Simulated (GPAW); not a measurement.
# Cd2TeSe (P3m1): the Te K absorption edge, part 3 of 3

What does one-electron theory with a core hole give for the Te K edge of Cd2TeSe (P3m1)?

GPAW 26.7.0; X-ray absorption from dipole matrix elements to empty bands, plane-wave PAW LDA.

So far. Step 3 (Spectrum without a core hole, Te atom 1): Main maxima below 27 eV (height): 6.8 eV (1.16). A K edge sees empty p states on the absorber. Step 5 (Spectrum with XCH, Te atom 1): Main maxima below 27 eV (height): 5.6 eV (1.10). 

## (7) Spectrum with XCH, Te atom 1

A smaller cell brings the holes closer; here they are 4.5 Å apart.

Changed against the first core-hole run: supercell atoms from 12 to 4; the field's mesh follows (3×3×3 to 5×5×3).

xas.py

```python
import numpy as np
from ase import Atoms
from ase.parallel import parprint, paropen
from gpaw import GPAW, PW, FermiDirac, Mixer, MixerDif, setup_paths
from gpaw.test import gen
setup_paths.insert(0, '.')
gen('Te', name='fch1s', xcname='LDA', corehole=(1, 0, 1), write_xml=True)
from gpaw.mpi import world
world.barrier()

atoms = Atoms('TeCd2Se',
    cell=[[-2.24563523, -3.88955432, 0],
     [-4.49127047, 0, 0],
     [0, 0, -7.34132967]],
    scaled_positions=[[0, 0, 0.37211319],
     [0, 0, 0.98489259],
     [0.66666667, 0.66666667, 0.51630141],
     [0.66666667, 0.66666667, 0.87869181]],
    pbc=True)
atoms.calc = calc = GPAW(legacy_gpaw=True, mode=PW(430), xc='LDA', setups={0: 'fch1s'},
    kpts={'size': (5, 5, 3), 'gamma': True}, occupations=FermiDirac(0.1),
    charge=-1, mixer=Mixer(0.1, 5, 50), maxiter=150,
    convergence={'density': 0.0001}, txt='scf.txt')
energy = atoms.get_potential_energy() + calc.get_reference_energy()
ef = calc.get_fermi_level()
out = dict(energy=energy, fermi=ef, forces=atoms.get_forces().tolist())
parprint(f'all-electron energy {energy:.4f} eV, Fermi level {ef:.4f} eV')
ev = np.array([[calc.get_eigenvalues(k, s) for k in range(len(calc.get_ibz_k_points()))] for s in range(calc.get_number_of_spins())])
out['homo'], out['lumo'], out['counts'] = ev[ev < ef].max(), ev[ev > ef].min(), sorted(set((ev < ef).sum((0, 2)).tolist()))
out['filled'] = (ev[:, 0] < ef).sum(1).tolist()

from ase.units import Ha
from gpaw.xas import dipole_matrix_elements
nb = int(calc.get_number_of_electrons() / 2) + 79
top, nb = nb, nb + 8 + nb // 12
nscf = calc.fixed_density(kpts={'size': (5, 5, 3), 'gamma': True}, nbands=nb,
    convergence={'bands': top, 'eigenstates': 1e-5}, maxiter=60, txt='nscf.txt')
cell = atoms.cell.array
ops = [cell.T @ U.T @ np.linalg.inv(cell.T) for U in nscf.wfs.kd.symmetry.op_scc]
E = np.arange(-6, 34, 0.1)
fwhm = np.interp(E, [4, 25], [9.89, 9.89])
Y, X, zero, highest = 0, 0, 1e9, 1e9
for spin in range(nscf.get_number_of_spins()):
    wfs = nscf.wfs
    A = dipole_matrix_elements(wfs.setups[0])
    eps = np.zeros((wfs.kd.nibzkpts, nb))
    d = np.zeros((3, A.shape[1], wfs.kd.nibzkpts, nb), complex)
    for kpt in wfs.kpt_u:
        if kpt.s == spin and 0 in kpt.P_ani:
            eps[kpt.k] = kpt.eps_n * Ha
            d[:, :, kpt.k] = (kpt.weight * wfs.nspins / 2) ** 0.5 * np.inner(A, kpt.P_ani[0])
    world.sum(eps)
    world.sum(d)
    T = np.einsum('amkn,bmkn->abkn', d, d.conj()).real
    T = sum(np.einsum('ai,ijkn,bj->abkn', R, T, R) for R in ops) / len(ops)
    empty = eps > ef
    zero, highest = min(zero, eps[empty].min()), min(highest, eps[:, top - 1].min())
    lines = [(eps, T, empty)] if spin == 0 else lines + [(eps, T, empty)]
for eps, T, empty in lines:
    f = np.einsum('aakn->akn', T).reshape(3, -1)
    x = eps.ravel() - zero
    w = np.interp(x, E, fwhm) / 2.35482
    g = np.exp(-0.5 * ((E[:, None] - x) / w) ** 2) / (w * (2 * np.pi) ** 0.5)
    Y = Y + (f * empty.ravel()) @ g.T
    X = X + (f * ~empty.ravel()) @ g.T
out.update(E=E.round(2).tolist(), xas=Y.tolist(), xes=X.tolist(), zero=zero, valid=highest - zero, nk=len(eps), nb=nb)
for i in range(0, len(E), 10):
    parprint(f'{E[i]:7.2f}', *(f'{v:10.3e}' for v in Y[:, i]))
import json
with paropen('out.json', 'w') as f:
    json.dump(out, f)
```

Started as:

```console
$ OMP_NUM_THREADS=1 mpirun -n 4 gpaw python xas.py
```

Numbers of over 12 decimals in the logs are rounded to 6 here.

The program printed:

```text
Input parameters:
  charge: -1
  convergence: {density: 0.0001}
  kpts: {gamma: True,
         size: (5, 5, 3)}
  maxiter: 150
  mixer: {backend: pulay,
          beta: 0.1,
          method: separate,
          nmaxold: 5,
          weight: 50}
  mode: {ecut: 430.0,
         name: pw}
  occupations: {fixmagmom: False,
                name: fermi-dirac,
                width: 0.1}
  setups: {0: fch1s}

Initialize ...

[...]
*p    :     0.428194
*d    :     0.000000
--------------------------------

Diagonalizing with gridspacing h=0.050

state   all-electron     PAW
-------------------------------
5s:      -0.963070    -0.968339
5p:      -0.571806    -0.574561
*d:                   -0.150635
*f:                   -0.022715
-------------------------------
all-electron energy -522862.8554 eV, Fermi level 5.2199 eV
[...]
32.00  1.332e-08  1.332e-08  1.232e-08
  33.00  1.294e-08  1.294e-08  1.196e-08
[key lines of the parts left out:]
Converged after 17 iterations.
Dipole moment: (-2.189219, -1.263946, -8.589119) |e|*Ang
Free energy:    -21.452502
Fermi level: 5.21995
```

It took 79 s on 4 MPI ranks of Arm Neoverse N1, shared host; peak memory 0.27 GiB.

These settings depart from the first run's and aren't meant as converged.

Against the first run the r.m.s. difference is 2 %. The highest intensity below 24 eV goes from 5.6 eV (1.10) to 5.4 eV (1.08).

| E (eV) | first run | this run |
| --- | --- | --- |
| -2.0 | 0.45 | 0.48 |
| -0.5 | 0.64 | 0.67 |
| 1.0 | 0.82 | 0.84 |
| 2.5 | 0.97 | 0.98 |
| 4.0 | 1.06 | 1.06 |
| 5.5 | 1.10 | 1.08 |
| 7.0 | 1.08 | 1.06 |
| 8.5 | 1.04 | 1.03 |
| 10.0 | 1.01 | 1.00 |
| 11.5 | 0.98 | 0.98 |
| 13.0 | 0.97 | 0.99 |
| 14.5 | 0.98 | 0.99 |
| 16.0 | 0.99 | 1.00 |
| 17.5 | 1.00 | 1.01 |
| 19.0 | 1.02 | 1.00 |
| 20.5 | 1.03 | 1.00 |
| 22.0 | 1.03 | 1.01 |
| 23.5 | 1.05 | 1.02 |
| 25.0 | 1.06 | 1.05 |
| 26.5 | 1.07 | 1.07 |
| 28.0 | 1.07 | 1.09 |
| 29.5 | 1.06 | 1.09 |
| 31.0 | 1.03 | 1.08 |

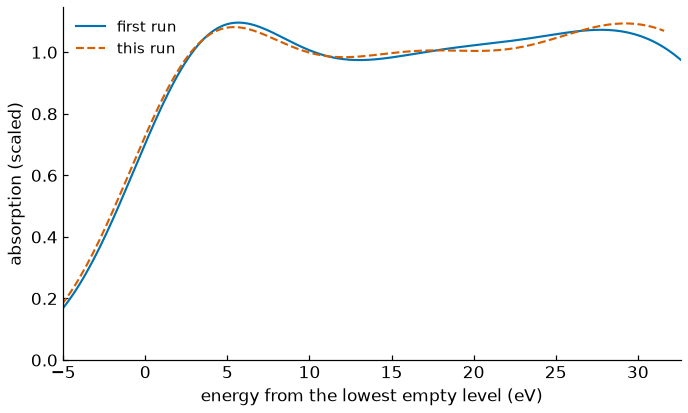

This run beside the first core-hole run.

## (8) With and without the hole

Both curves are counted from their own zero, so only the shift of weight within the empty states shows.

| E (eV) | no hole | XCH |
| --- | --- | --- |
| -2.0 | 0.35 | 0.45 |
| -1.0 | 0.46 | 0.58 |
| 0.0 | 0.59 | 0.70 |
| 1.0 | 0.72 | 0.82 |
| 2.0 | 0.85 | 0.93 |
| 3.0 | 0.96 | 1.01 |
| 4.0 | 1.05 | 1.06 |
| 5.0 | 1.11 | 1.09 |
| 6.0 | 1.15 | 1.10 |
| 7.0 | 1.16 | 1.08 |
| 8.0 | 1.14 | 1.06 |
| 9.0 | 1.11 | 1.03 |
| 10.0 | 1.08 | 1.01 |
| 11.0 | 1.04 | 0.99 |
| 12.0 | 1.01 | 0.98 |
| 13.0 | 0.99 | 0.97 |
| 14.0 | 0.97 | 0.98 |
| 15.0 | 0.96 | 0.98 |
| 16.0 | 0.96 | 0.99 |
| 17.0 | 0.96 | 1.00 |
| 18.0 | 0.96 | 1.01 |
| 19.0 | 0.97 | 1.02 |
| 20.0 | 0.97 | 1.02 |
| 21.0 | 0.97 | 1.03 |
| 22.0 | 0.98 | 1.03 |
| 23.0 | 0.98 | 1.04 |
| 24.0 | 0.99 | 1.05 |
| 25.0 | 0.99 | 1.06 |
| 26.0 | 1.00 | 1.07 |
| 27.0 | 1.01 | 1.07 |
| 28.0 | 1.02 | 1.07 |
| 29.0 | 1.02 | 1.07 |
| 30.0 | 1.03 | 1.06 |
| 31.0 | 1.02 | 1.03 |
| 32.0 | 1.02 | 1.00 |

With each curve scaled to its own mean, the area from −2 to 6 eV with the hole is 7.0 against 6.5, and the centre of weight from −1 to 20 eV moves by -0.1 eV (first and strongest maxima below 20 eV: 6.8 eV (1.16) without the hole, 5.6 eV (1.10) with it), a small effect on these measures.

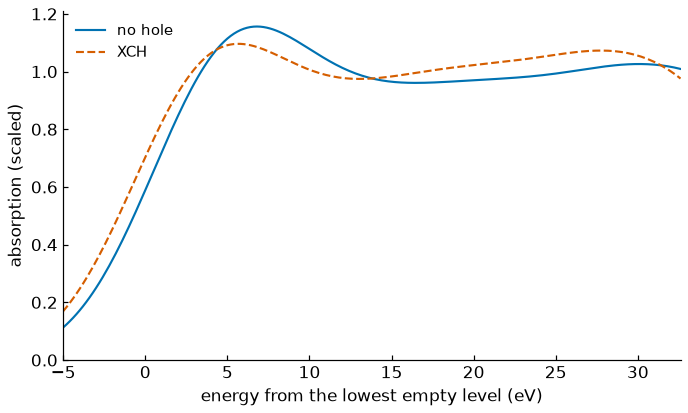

The Te K edge with and without the core hole, each from its own zero; the highest intensity below 24 eV lies at 5.6 eV with the hole.

## (9) Summary of results

| Quantity | Value |
| --- | --- |
| absorber and edge | Te K, atom 1 of the ground-state input (counted from 1) |
| surroundings | 3 Cd at 2.80 Å and 1 Cd at 2.84 Å (tetrahedral, site symmetry 3m) |
| highest intensity below 24 eV | 5.6 eV above the zero, height 1.10 |

What this shows: The Te K edge of atom 1, with 3 Cd at 2.80 Å and 1 Cd at 2.84 Å (tetrahedral, site symmetry 3m), has its highest intensity of the first 24 eV at 5.6 eV above the zero, 1.1 times the mean level of the first 20 eV (Gaussian full width 9.89 eV). With each curve scaled to its own mean, the area from −2 to 6 eV with the hole is 7.0 against 6.5, and the centre of weight from −1 to 20 eV moves by -0.1 eV (first and strongest maxima below 20 eV: 6.8 eV (1.16) without the hole, 5.6 eV (1.10) with it), a small effect on these measures. A cell with holes 4.5 Å apart changes the curve by 2 % r.m.s. (1 % after the best shift). 1 further run of this session is left out of this account as redundant. The script folds with a Gaussian, whereas the core hole's own line is a Lorentzian, so the onset is too steep and the first peak too high. The unit cell's mesh shows no gap over 0.35 eV. That is right for a metallic compound; for a small-gap or correlated insulator it would be the fault of the functional or of the assumed magnetic order, and the hole would be screened too well. The structure is a computed Materials Project entry and may be a hypothetical form.

[Banner, clock and machine lines of the logs are left out without a mark of their own.]

[Logs are printed without paths, hosts, clocks, repeated set-up lines and the standing remarks that a program may print on its own settings, such as how far it seeks lower states.]

[Hosts, paths, dates, database ids (printed as entryN), source tags and the programs' standing remarks are cut or masked in the printed files.]

[Lists of maxima count a maximum above −3 eV only where it reaches 4 % of the highest in the window and stands out from its surroundings by 2 % of it (1.5 % where it reaches 55 %); shoulders and weaker maxima are passed over, and of the rest the first, up to two pre-edge ones and the few strongest are named.]
